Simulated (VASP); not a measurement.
# The band structure of In₂Bi

In₂Bi (space group P6₃/mmc, No. 194), with a = 5.424 Å and c = 6.811 Å. The plot shows bands calculated in VASP with the r²SCAN functional (5 × 5 × 4 k-points). Zero is the Fermi level.

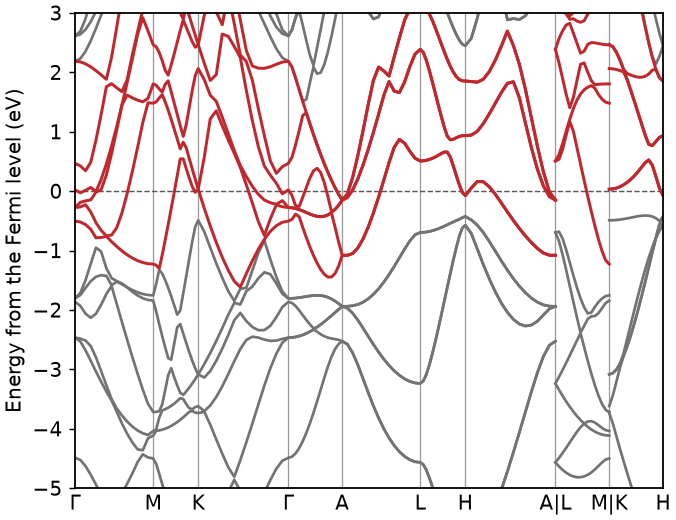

There is no gap: six bands pass through the Fermi level on the path. The lowest of them runs from −1.62 eV between K and Γ (about 47 % of the way from K) to 1.17 eV between L and M (about 27 % of the way from L). Another, higher up, runs from −1.08 eV at A to 1.78 eV between M and L (about 33 % of the way from M). Spin–orbit coupling is left out; with Bi and In in the crystal it would split and shift some of these bands, gaps included.

Measured cost: 7.7 min on 4 MPI ranks of Intel Xeon Platinum 8488C (Sapphire Rapids), shared host (VASP, SCF and bands, r2SCAN, In2Bi, 6 atoms, k-mesh 5×5×4, cutoff 400 eV).
